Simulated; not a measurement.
# HfSnO4: from a guess to a relaxed structure, part 2 of 3

Aim: relax a trial structure of HfSnO4 and see where it ends.

DFT PBE, scalar-relativistic, plane waves, PAW. The steps go on from the part before.

## 3. A loose first relaxation

Contents of input.yaml:

```yaml
crystal:
  lattice:
    - [-3.36237544, 3.53373149, 3.53326687]
    - [3.36237544, -3.53373149, 3.53326687]
    - [3.36237544, 3.53373149, -3.53326687]
  atoms:
    - { symbol: Hf, position: [0.5, 0.0, 0.0] }
    - { symbol: Hf, position: [0.5, 0.5, 0.5] }
    - { symbol: Sn, position: [0.99640101, 0.74640101, 0.25] }
    - { symbol: Sn, position: [0.00359899, 0.25359899, 0.75] }
    - { symbol: O, position: [0.19350399, 0.69622601, 0.00272202] }
    - { symbol: O, position: [0.69756501, 0.25406, 0.44350501] }
    - { symbol: O, position: [0.19350399, 0.19078197, 0.49727798] }
    - { symbol: O, position: [0.31055499, 0.25406, 0.05649499] }
    - { symbol: O, position: [0.68944501, 0.74594, 0.94350501] }
    - { symbol: O, position: [0.30243499, 0.74594, 0.55649499] }
    - { symbol: O, position: [0.80649601, 0.80921803, 0.50272202] }
    - { symbol: O, position: [0.80649601, 0.30377399, 0.99727798] }
basis:
  ecutwfc: 420
kpoints:
  mp_grid: { grid: [4, 4, 4] }
hamiltonian:
  xc: pbe
scf:
  occupations: { method: gaussian, width: 0.1 }
  lower_state_search: "off"
output:
  forces: true
  stress: true
  eigenvalues: true
relax:
  adjacent_minimum: "off"
  f_tol: 0.04
  max_steps: 70
  cell: { stress_tol: 0.4 }
```

Launch:

```sh
> dft run input.yaml --threads 1 --pin off --max-ram 2560MiB --backend cpu --events-out ev --progress --plain --runs-dir out
```

Output:

```text
Warning: RAYON_NUM_THREADS=1 ignored (pool sized by the plan → 1); use --threads N
Engine: dft, x86_64-unknown-linux-gnu
Pseudopotentials: kind: paw
Pseudopotential: Hf, paw, valence charge 26, recommended cutoff 420 eV (normal), Hf.paw
Pseudopotential: Sn, paw, valence charge 14, recommended cutoff 420 eV (normal), Sn.paw
Pseudopotential: O, paw, valence charge 6, recommended cutoff 420 eV (normal), O.paw
Functional definition: PBE
  parameter kappa = 0.804
  parameter beta = 0.06672455060314922
  exchange = pbe_x(kappa = kappa, mu = beta*pi^2/3)
  correlation = pbe_c(beta = beta)
Crystal: 12 atoms, lattice volume = 167.925 Å³
Basis set: ecut = 420 eV, 3279 PW (Γ), exchange–correlation on 90×90×90 points (8 copies of the dense FFT grid, shifted against one another)
Bands: 77, of which v1, the nominal top of the filled ones, is band 64 counted from 1 (63 counted from 0)
Symmetry: 8 space group operations
Space group: Imma (ITA 74), of the structure as read, at distance tolerance 5.5e-5 Å
k-points: 18 of 64
Non-local potential: Hf, projectors of the file, l = 0: 3, l = 1: 2, l = 2: 2, l = 3: 3
Non-local potential: Sn, projectors of the file, l = 0: 2, l = 1: 2, l = 2: 2, l = 3: 2
Non-local potential: O, projectors of the file, l = 0: 2, l = 1: 2, l = 2: 1
PAW form: soft (Blöchl's): semilocal exchange-correlation on the pseudo side does not see the compensation charge
PAW one-centre angular grid: Hf, 590 points (default); XC on 64 Gauss nodes
PAW one-centre angular grid: Sn, 590 points (default); XC on 64 Gauss nodes
PAW one-centre angular grid: O, 110 points (default); XC on 64 Gauss nodes
Initial density: superposition of atomic densities (neutral atoms: chi_scale 0, normalization atom), corrected by the library's trained network
Initial wavefunctions: pseudopotential atomic-orbital guess
Functional: x = pbe(κ = 0.804, μ = 0.2195149727645171), c = pbe(β = 0.06672455060314922)
SCF iter   1: F=—  HF=-48040.305102 eV  |F-HF|=—  |Δ(HF+E_count)|=         —  Δρ=3.17e-3  dr2=1.37e-2  ethr=1.77e-3  ⟨swp⟩=5.7  Hψ=5150  notcnv=0  defer=14
preconditioner: auto → Resta (q_TF=auto, 2.608 Å⁻¹)  ε∞=4.3  [insulator: Δε(μ)=1.405 eV  Ē_g=17.555 eV  σ=0.100 eV  W_gap=1.00  n_scr=54 (ndim 8)  ℏωp=31.9 eV  f_vac=0.084  D(μ)=0.00/eV (n_scr^D=0)  ε∞_Penn≈4.3]
SCF iter   2: F=—  HF=-48040.307168 eV  |F-HF|=—  |Δ(HF+E_count)|=   2.07e-3  Δρ=1.72e-3  dr2=2.81e-3  ethr=1.07e-5  ⟨swp⟩=2.0  Hψ=2435  notcnv=0  defer=19
SCF iter   3: F=—  HF=-48040.307145 eV  |F-HF|=—  |Δ(HF+E_count)|=   2.32e-5  Δρ=7.79e-4  dr2=8.65e-4  ethr=2.20e-6  ⟨swp⟩=2.0  Hψ=2063  notcnv=0  defer=19
SCF iter   4: F=—  HF=-48040.307124 eV  |F-HF|=—  |Δ(HF+E_count)|=   2.07e-5  Δρ=1.26e-4  dr2=2.26e-5  ethr=6.76e-7  ⟨swp⟩=2.0  Hψ=1730  notcnv=0  defer=19
SCF iter   5: F=—  HF=-48040.307281 eV  |F-HF|=—  |Δ(HF+E_count)|=   1.56e-4  Δρ=6.35e-5  dr2=6.20e-6  ethr=1.77e-8  ⟨swp⟩=2.1  Hψ=2429  notcnv=0  defer=19
SCF iter   6: F=—  HF=-48040.307280 eV  |F-HF|=—  |Δ(HF+E_count)|=   6.91e-7  Δρ=2.25e-5  dr2=8.58e-7  ethr=4.84e-9  ⟨swp⟩=2.0  Hψ=2400  notcnv=0  defer=19
SCF iter   7: F=-48040.307280 eV  HF=-48040.307280 eV  |F-HF|=8.91e-8  |Δ(HF+E_count)|=   1.89e-7  Δρ=7.34e-6  dr2=9.43e-8  ethr=7.81e-11  ⟨swp⟩=9.4  Hψ=6803  notcnv=0
SCF 1 converged in 7 iterations: F = -48040.307280 eV  dr2 = 9.43e-8
relax step   1: F+E_penalty+E_count = -48040.30728036 eV  Δ(F+E_penalty+E_count) = +0.000e0 eV  max|allowed force component| = 4.473e-1 eV/Å  Δτ_max = 0.0000 Å  P = -15.268 GPa  Ω = 167.925 Å³  (7 SCF iters, dr2 threshold 1.00e-7 eV, accepted)
Crystal: 12 atoms, lattice volume = 151.278 Å³
Basis set: ecut = 420 eV, 2955 PW (Γ), exchange–correlation on 90×90×90 points (8 copies of the dense FFT grid, shifted against one another)
Initial density: handed on by an earlier stage of this run
Initial wavefunctions: those handed on with the density
iter 1 solved again at ethr=4.65e-4 eV; its pass at ethr=3.10e-3 eV (dr2=5.95e-1 eV) is discarded
SCF iter   1: F=—  HF=-48041.324134 eV  |F-HF|=—  |Δ(HF+E_count)|=         —  Δρ=1.55e-2  dr2=5.95e-1  ethr=4.65e-4  ⟨swp⟩=2.1  Hψ=6697  notcnv=0
preconditioner: auto → Resta (q_TF=auto, 2.653 Å⁻¹)  ε∞=4.4  [insulator: Δε(μ)=2.257 eV  Ē_g=18.272 eV  σ=0.100 eV  W_gap=1.00  n_scr=46 (ndim 8)  ℏωp=33.6 eV  f_vac=0.051  D(μ)=0.00/eV (n_scr^D=0)  ε∞_Penn≈4.4]
SCF iter   2: F=—  HF=-48041.168548 eV  |F-HF|=—  |Δ(HF+E_count)|=   1.56e-1  Δρ=6.33e-3  dr2=1.30e-1  ethr=4.65e-4  ⟨swp⟩=3.0  Hψ=2212  notcnv=0  defer=3
SCF iter   3: F=—  HF=-48041.131493 eV  |F-HF|=—  |Δ(HF+E_count)|=   3.71e-2  Δρ=2.92e-3  dr2=1.64e-2  ethr=1.01e-4  ⟨swp⟩=2.6  Hψ=2382  notcnv=0  defer=4
SCF iter   4: F=—  HF=-48041.127619 eV  |F-HF|=—  |Δ(HF+E_count)|=   3.87e-3  Δρ=1.15e-3  dr2=2.32e-3  ethr=1.28e-5  ⟨swp⟩=2.0  Hψ=2617  notcnv=0  defer=7
SCF iter   5: F=—  HF=-48041.128700 eV  |F-HF|=—  |Δ(HF+E_count)|=   1.08e-3  Δρ=6.92e-4  dr2=6.84e-4  ethr=1.81e-6  ⟨swp⟩=2.0  Hψ=2171  notcnv=0  defer=7
SCF iter   6: F=—  HF=-48041.128695 eV  |F-HF|=—  |Δ(HF+E_count)|=   5.16e-6  Δρ=1.58e-4  dr2=3.08e-5  ethr=5.35e-7  ⟨swp⟩=2.0  Hψ=2474  notcnv=0  defer=13
SCF iter   7: F=—  HF=-48041.128718 eV  |F-HF|=—  |Δ(HF+E_count)|=   2.32e-5  Δρ=1.21e-4  dr2=2.04e-5  ethr=2.40e-8  ⟨swp⟩=2.0  Hψ=2465  notcnv=0  defer=13
SCF iter   8: F=—  HF=-48041.128725 eV  |F-HF|=—  |Δ(HF+E_count)|=   6.98e-6  Δρ=4.38e-5  dr2=2.52e-6  ethr=1.59e-8  ⟨swp⟩=2.0  Hψ=2124  notcnv=0  defer=13
SCF iter   9: F=-48041.128727 eV  HF=-48041.128727 eV  |F-HF|=1.03e-7  |Δ(HF+E_count)|=   1.73e-6  Δρ=8.50e-6  dr2=1.03e-7  ethr=9.37e-10  ⟨swp⟩=11.1  Hψ=7079  notcnv=0
SCF 2 converged in 9 iterations: F = -48041.128727 eV  dr2 = 1.03e-7
relax step   2: F+E_penalty+E_count = -48041.12872707 eV  Δ(F+E_penalty+E_count) = -8.214e-1 eV  max|allowed force component| = 4.856e-1 eV/Å  Δτ_max = 0.0266 Å  P = +3.209 GPa  Ω = 151.278 Å³  energy of the carried Pulay correction = +7.734e-2 eV  (9 SCF iters, dr2 threshold 1.20e-6 eV, accepted)
Crystal: 12 atoms, lattice volume = 153.407 Å³
Basis set: ecut = 420 eV, 2991 PW (Γ), exchange–correlation on 90×90×90 points (8 copies of the dense FFT grid, shifted against one another)
iter 1 solved again at ethr=2.26e-5 eV; its pass at ethr=3.10e-3 eV (dr2=2.89e-2 eV) is discarded
SCF iter   1: F=—  HF=-48041.174475 eV  |F-HF|=—  |Δ(HF+E_count)|=         —  Δρ=3.73e-3  dr2=2.90e-2  ethr=2.26e-5  ⟨swp⟩=2.1  Hψ=7397  notcnv=0
preconditioner: auto → Resta (q_TF=auto, 2.647 Å⁻¹)  ε∞=4.4  [insulator: Δε(μ)=2.130 eV  Ē_g=18.107 eV  σ=0.100 eV  W_gap=1.00  n_scr=46 (ndim 8)  ℏωp=33.4 eV  f_vac=0.071  D(μ)=0.00/eV (n_scr^D=0)  ε∞_Penn≈4.4]
SCF iter   2: F=—  HF=-48041.168260 eV  |F-HF|=—  |Δ(HF+E_count)|=   6.22e-3  Δρ=1.76e-3  dr2=5.95e-3  ethr=2.26e-5  ⟨swp⟩=2.0  Hψ=1746  notcnv=0
SCF iter   3: F=—  HF=-48041.166928 eV  |F-HF|=—  |Δ(HF+E_count)|=   1.33e-3  Δρ=9.27e-4  dr2=1.40e-3  ethr=4.65e-6  ⟨swp⟩=2.0  Hψ=2067  notcnv=0
SCF iter   4: F=—  HF=-48041.166644 eV  |F-HF|=—  |Δ(HF+E_count)|=   2.84e-4  Δρ=2.28e-4  dr2=7.96e-5  ethr=1.09e-6  ⟨swp⟩=2.6  Hψ=2284  notcnv=0
SCF iter   5: F=—  HF=-48041.166814 eV  |F-HF|=—  |Δ(HF+E_count)|=   1.70e-4  Δρ=7.26e-5  dr2=7.26e-6  ethr=6.22e-8  ⟨swp⟩=2.0  Hψ=2538  notcnv=0
SCF iter   6: F=—  HF=-48041.166814 eV  |F-HF|=—  |Δ(HF+E_count)|=   1.76e-7  Δρ=3.88e-5  dr2=1.83e-6  ethr=9.37e-10  ⟨swp⟩=9.6  Hψ=7103  notcnv=0
SCF iter   7: F=-48041.166814 eV  HF=-48041.166813 eV  |F-HF|=7.92e-8  |Δ(HF+E_count)|=   3.36e-7  Δρ=1.47e-5  dr2=3.28e-7  ethr=9.37e-10  ⟨swp⟩=5.5  Hψ=5513  notcnv=0
SCF 3 converged in 7 iterations: F = -48041.166814 eV  dr2 = 3.28e-7
relax step   3: F+E_penalty+E_count = -48041.16681358 eV  Δ(F+E_penalty+E_count) = -3.809e-2 eV  max|allowed force component| = 9.960e-2 eV/Å  Δτ_max = 0.0264 Å  P = -0.201 GPa  Ω = 153.407 Å³  energy of the carried Pulay correction = +6.701e-2 eV  (7 SCF iters, dr2 threshold 1.20e-6 eV, accepted)
[... 10 lines left out ...]
relax step   4: F+E_penalty+E_count = -48041.17036782 eV  Δ(F+E_penalty+E_count) = -3.554e-3 eV  max|allowed force component| = 4.760e-2 eV/Å  Δτ_max = 0.0066 Å  P = -0.197 GPa  Ω = 153.494 Å³  energy of the carried Pulay correction = +6.659e-2 eV  (5 SCF iters, dr2 threshold 1.20e-6 eV, accepted)
[... 10 lines left out ...]
relax step   5: F+E_penalty+E_count = -48041.17168033 eV  Δ(F+E_penalty+E_count) = -1.313e-3 eV  max|allowed force component| = 2.516e-3 eV/Å  Δτ_max = 0.0070 Å  P = -0.001 GPa  Ω = 153.365 Å³  energy of the carried Pulay correction = +6.721e-2 eV  (6 SCF iters, dr2 threshold 1.42e-7 eV, accepted)
[... 11 lines left out ...]
relax step   6: F+E_penalty+E_count = -48041.12945017 eV  Δ(F+E_penalty+E_count) = +4.223e-2 eV  max|allowed force component| = 3.754e-3 eV/Å  Δτ_max = 0.0000 Å  P = -0.505 GPa  Ω = 153.365 Å³  stress off target by 5.41e-1 GPa  SCF on the basis re-selected at this cell (its energy is not comparable with the rows above)  (6 SCF iters)
[... 11 lines left out ...]
relax step   7: F+E_penalty+E_count = -48041.13211699 eV  Δ(F+E_penalty+E_count) = -2.667e-3 eV  max|allowed force component| = 6.957e-3 eV/Å  Δτ_max = 0.0010 Å  P = +0.030 GPa  Ω = 152.932 Å³  energy of the carried Pulay correction = +2.040e-3 eV  (5 SCF iters, dr2 threshold 7.32e-7 eV, accepted)
iter 1 solved again at ethr=2.90e-8 eV; its pass at ethr=3.10e-3 eV (dr2=3.71e-5 eV) is discarded
SCF iter   1: F=—  HF=-48041.129628 eV  |F-HF|=—  |Δ(HF+E_count)|=         —  Δρ=3.85e-5  dr2=8.07e-7  ethr=2.90e-8  ⟨swp⟩=4.0  Hψ=9259  notcnv=0
preconditioner: auto → Resta (q_TF=auto, 2.649 Å⁻¹)  ε∞=4.4  [insulator: Δε(μ)=2.164 eV  Ē_g=18.140 eV  σ=0.100 eV  W_gap=1.00  n_scr=46 (ndim 8)  ℏωp=33.4 eV  f_vac=0.070  D(μ)=0.00/eV (n_scr^D=0)  ε∞_Penn≈4.4]
SCF iter   2: F=—  HF=-48041.129624 eV  |F-HF|=—  |Δ(HF+E_count)|=   4.34e-6  Δρ=1.71e-5  dr2=1.44e-7  ethr=6.31e-10  ⟨swp⟩=2.0  Hψ=2538  notcnv=0
SCF iter   3: F=—  HF=-48041.129624 eV  |F-HF|=—  |Δ(HF+E_count)|=   7.28e-8  Δρ=9.32e-6  dr2=3.41e-8  ethr=1.12e-10  ⟨swp⟩=2.1  Hψ=1874  notcnv=0
SCF iter   4: F=-48041.129624 eV  HF=-48041.129624 eV  |F-HF|=4.12e-9  |Δ(HF+E_count)|=   4.66e-8  Δρ=3.19e-6  dr2=5.58e-9  ethr=6.00e-12  ⟨swp⟩=6.0  Hψ=6118  notcnv=0
SCF 8 converged in 4 iterations: F = -48041.129624 eV  dr2 = 5.58e-9
relax step   8: F+E_penalty+E_count = -48041.12962419 eV  Δ(F+E_penalty+E_count) = +2.493e-3 eV  max|allowed force component| = 6.865e-3 eV/Å  Δτ_max = 0.0000 Å  P = +0.016 GPa  Ω = 152.932 Å³  stress off target by 5.93e-2 GPa  SCF on the basis re-selected at this cell (its energy is not comparable with the rows above)  (4 SCF iters)
basis re-selected at this cell: Δ(F+E_penalty+E_count) = +2.493e-3 eV, ΔP = -0.014 GPa vs the last step (what re-selecting the basis moved, of the pressure what is left beyond the Pulay correction that the steps carried, after the strain that the cell walked since its last selection, with what the two solves' SCF thresholds leave and, on support functions, any second-order correction that the steps lacked; it is no measure of the basis error at this ecutwfc). This SCF's stress stands 5.93e-2 GPa from its target on what of the cell is left free (relax.cell.stress_tol is 4.00e-1 GPa) and its largest allowed force component is 6.87e-3 eV/Å (relax.f_tol is 4.00e-2 eV/Å): within both
SCF converged after 4 iterations
Free energy (F): -48041.129624 eV
Harris-Foulkes:  -48041.129624 eV  (|F-HF|=4.12e-9)
Internal energy: -48041.129624 eV  (E = F + TS)
E sigma→0 (E₀):  -48041.129624 eV
Fermi energy:    11.446910 eV
--- Per-component energies (eV) ---
  E_band       = -354.711841
  E_kinetic    = 2617.415042
  E_local      = -16962.995288  (includes V_loc(G=0)·N_el)
  E_nonlocal   = -2160.042511
  E_hartree    = 7901.234852
  E_xc         = -1947.198582
  E_vxc        = -1468.836387  (∫ρ·V_xc dr)
  E_paw        = -23415.225750  (= ΣΔE_a)
  E_vpaw       = 1817.259519  (= ΣTr[D̂ρ^β])
  E_aug_tail   = 0.019795  (compensation charges beyond the density's cutoff)
  E_ewald      = -14074.337183
  E_smearing   = -0.000000  (= −TS)
  E_closure    = 0.000000  (closes the sum)
  Σ components = -48041.129624   (vs F -48041.129624, Δ=0.00e0)
--- Forces (eV/Å), atoms counted from 1 ---
  atom   1  Hf    -0.00000000     0.00000000    -0.00000000
  atom   2  Hf    -0.00000000     0.00000000     0.00000000
  atom   3  Sn     0.00000000     0.00000000     0.00021195
  atom   4  Sn    -0.00000000     0.00000000    -0.00021195
  atom   5  O     -0.00013053    -0.00000000     0.00632768
  atom   6  O      0.00000000    -0.00686500    -0.00015767
  atom   7  O      0.00013053    -0.00000000     0.00632768
  atom   8  O     -0.00000000     0.00686500    -0.00015767
  atom   9  O      0.00000000    -0.00686500     0.00015767
  atom  10  O     -0.00000000     0.00686500     0.00015767
  atom  11  O     -0.00013053    -0.00000000    -0.00632768
  atom  12  O      0.00013053    -0.00000000    -0.00632768
  max |Σ_I F_I| component: 1.73e-18 eV/Å
--- Stress (GPa, compression-positive) ---
        0.019298       0.000000       0.000000
        0.000000       0.059288      -0.000000
        0.000000      -0.000000      -0.030514
  P = ⅓ Tr σ = 0.0160 GPa (0.160 kbar)
--- Band table (eV; the first three rows and the last of 18) ---
  k-point 0: bands = ["-50.1508", "-50.1313", "-19.3042", "-18.9937", "-18.8942", "-18.8573", "-18.8464", "-18.7116", "-10.3612", "-10.2924", "-9.9630", "-9.7675", "-9.7381", "-9.6487", "-9.6405", "-9.6202", "-9.5630", "-9.5545", "-7.7666", "-6.7463", "-6.5912", "-6.1050", "-5.9054", "-5.7194", "-5.5544", "-4.9194", "-0.0108", "-0.0096", "-0.0060", "-0.0012", "0.0080", "0.0113", "0.0138", "0.0147", "0.0286", "0.0323", "0.0413", "0.0571", "0.0587", "0.0675", "3.3970", "3.5550", "5.0534", "5.1528", "6.7761", "6.7769", "6.8490", "6.9324", "6.9412", "6.9550", "7.3883", "7.4250", "8.1332", "8.9420", "8.9471", "9.1325", "9.3724", "9.4056", "9.4248", "9.5667", "9.7439", "9.7643", "9.9248", "10.3648", "12.5290", "14.7650", "15.3999", "15.4784", "15.5961", "16.3688", "16.6429", "16.7108", "16.8668", "18.1375", "18.5762", "19.5536", "20.0213"]
  k-point 1: bands = ["-50.1480", "-50.1342", "-19.2223", "-18.9731", "-18.8889", "-18.8687", "-18.8629", "-18.8040", "-10.2842", "-10.2301", "-10.0144", "-9.8477", "-9.7445", "-9.6373", "-9.6367", "-9.6231", "-9.5993", "-9.5756", "-7.5497", "-6.8942", "-6.3560", "-6.3381", "-5.9241", "-5.7306", "-5.4180", "-5.0919", "-0.0069", "-0.0051", "-0.0019", "0.0015", "0.0086", "0.0102", "0.0163", "0.0167", "0.0292", "0.0307", "0.0338", "0.0503", "0.0511", "0.0522", "3.5275", "3.8113", "5.2791", "5.5860", "5.7159", "6.5373", "6.8205", "6.8834", "7.0145", "7.0694", "7.9997", "8.2202", "8.3253", "8.3989", "8.6809", "8.7283", "8.8066", "9.0647", "9.5160", "9.6116", "9.6184", "9.6618", "9.7305", "10.1887", "13.5519", "15.2305", "15.3144", "15.6258", "15.7630", "16.3089", "16.5131", "16.6386", "17.5553", "18.2287", "18.7262", "18.8285", "19.3899"]
  k-point 2: bands = ["-50.1411", "-50.1411", "-19.0184", "-19.0184", "-18.9218", "-18.9218", "-18.8760", "-18.8760", "-10.1127", "-10.1127", "-10.0817", "-10.0817", "-9.6846", "-9.6846", "-9.6300", "-9.6300", "-9.6066", "-9.6066", "-7.1721", "-7.1721", "-6.3603", "-6.3603", "-5.6221", "-5.6221", "-5.5042", "-5.5042", "0.0005", "0.0005", "0.0043", "0.0043", "0.0067", "0.0067", "0.0225", "0.0225", "0.0252", "0.0252", "0.0343", "0.0343", "0.0380", "0.0380", "3.9135", "3.9135", "5.6655", "5.6655", "6.0942", "6.0942", "6.6538", "6.6538", "7.2586", "7.2586", "7.6080", "7.6080", "8.1293", "8.1293", "8.5115", "8.5115", "9.1197", "9.1197", "9.5550", "9.5550", "9.6066", "9.6066", "9.8824", "9.8824", "15.0403", "15.0403", "15.6840", "15.6840", "16.0168", "16.0168", "16.2825", "16.2825", "18.3606", "18.3606", "18.9045", "18.9045", "18.9857"]
  k-point 17: bands = ["-50.1508", "-50.1314", "-19.3057", "-18.9974", "-18.8988", "-18.8535", "-18.8440", "-18.7113", "-10.3555", "-10.3147", "-9.9596", "-9.7744", "-9.7386", "-9.6477", "-9.6349", "-9.6246", "-9.5634", "-9.5579", "-7.3613", "-6.8207", "-6.5212", "-6.1776", "-6.0291", "-5.9878", "-5.6660", "-4.8679", "-0.0171", "-0.0104", "-0.0020", "-0.0014", "0.0082", "0.0122", "0.0133", "0.0137", "0.0202", "0.0326", "0.0417", "0.0446", "0.0465", "0.0595", "3.6725", "3.8004", "5.2545", "6.0207", "6.5819", "6.6344", "6.7906", "6.8530", "6.8995", "7.6698", "8.0215", "8.1991", "8.2791", "8.3900", "8.4173", "8.6457", "8.8524", "8.8556", "8.9017", "9.1156", "9.2150", "9.3796", "9.5151", "9.6081", "13.2370", "15.1724", "15.8372", "16.0359", "16.2127", "16.2191", "16.4004", "16.8696", "17.4898", "18.0842", "19.5106", "19.6705", "19.9377"]
--- Relaxed structure (6 steps of the walk, 6 accepted, 2 SCFs on fresh bases) ---
  F+E_penalty+E_count = -48041.12962419 eV   max|allowed force component| = 6.865e-3 eV/Å   (the final SCF, on the basis selected at the relaxed cell)
  cell:  # Å, volume = 152.9317 Å³
    - [-3.22754162328321, 3.42854111354753, 3.4550663069853074]
    - [3.22754162328321, -3.42854111354753, 3.4550663069853074]
    - [3.22754162328321, 3.42854111354753, -3.4550663069853074]
  atoms:
    - { symbol: Hf, position: [0.5, 2.7755575615628914e-17, 0.0] }
    - { symbol: Hf, position: [0.5, 0.5, 0.49999999999999994] }
    - { symbol: Sn, position: [0.9999877420477896, 0.7499877420477896, 0.24999999999999997] }
    - { symbol: Sn, position: [1.2257952210215084e-5, 0.25001225795221027, 0.7499999999999999] }
    - { symbol: O, position: [0.19434555100562736, 0.6943559110738101, 1.0360068182807547e-5] }
    - { symbol: O, position: [0.6944144927447604, 0.25001399243542005, 0.4444005003093403] }
    - { symbol: O, position: [0.1943455510056273, 0.1943351909374445, 0.4999896399318171] }
    - { symbol: O, position: [0.3056134921260795, 0.25001399243542, 0.05559949969065955] }
    - { symbol: O, position: [0.6943865078739204, 0.74998600756458, 0.9444005003093403] }
    - { symbol: O, position: [0.3055855072552396, 0.74998600756458, 0.5555994996906596] }
    - { symbol: O, position: [0.8056544489943728, 0.8056648090625556, 0.5000103600681828] }
    - { symbol: O, position: [0.8056544489943724, 0.3056440889261898, 0.9999896399318169] }
```

Wall time 59 s (1 thread of Intel Xeon 6975P-C (Granite Rapids), shared host); peak memory 0.63 GiB.

The steps of the relaxation:

```
step  energy from step 1 (eV/cell)  largest force component (eV/Å)  pressure (GPa)  volume (Å³)
   1                        0.0000                          0.4473          -15.27       167.93
   2                       -0.8214                          0.4856            3.21       151.28
   3                       -0.8595                          0.0996           -0.20       153.41
   4                       -0.8631                          0.0476           -0.20       153.49
   5                       -0.8644                          0.0025            0.00       153.37
   6                       -0.8222                          0.0038           -0.51       153.37
   7                       -0.8248                          0.0070            0.03       152.93
   8                       -0.8223                          0.0069            0.02       152.93
```

Step 1 is the start. Steps 6, 8 each repeat the geometry before them on a plane-wave basis chosen anew, so the energy can jump there without any move.

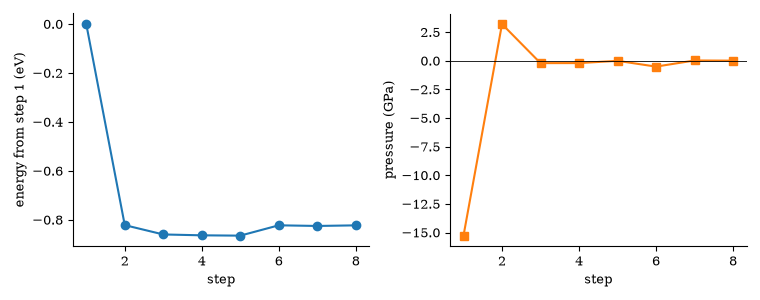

Energy and pressure along the relaxation.

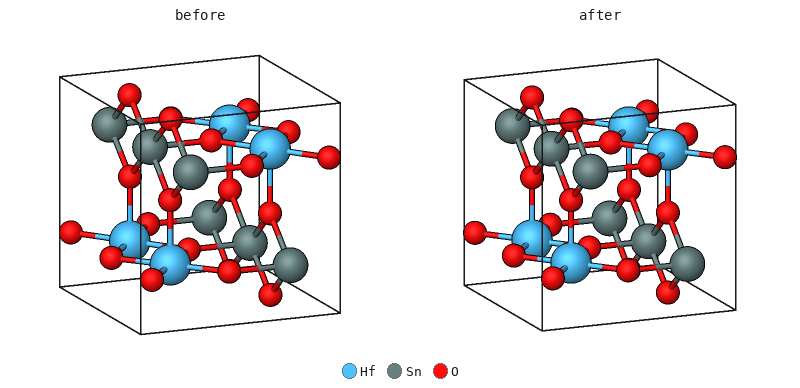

The structure before (left) and after (right) the relaxation, drawn at the same scale.

Lengths and angles in the start's conventional setting:

|  | before | after | change |
| --- | --- | --- | --- |
| a (Å) | 6.725 | 6.455 | -4.0 % |
| b (Å) | 7.067 | 6.857 | -3.0 % |
| c (Å) | 7.067 | 6.910 | -2.2 % |
| volume (Å³/atom) | 13.99 | 12.74 | -8.9 % |
| shortest distance (Å) | 2.165 | 2.093 | -3.3 % |
| space group (0.01 Å) | Imma | Cmmm | changed |

[end of part 2 of 3]
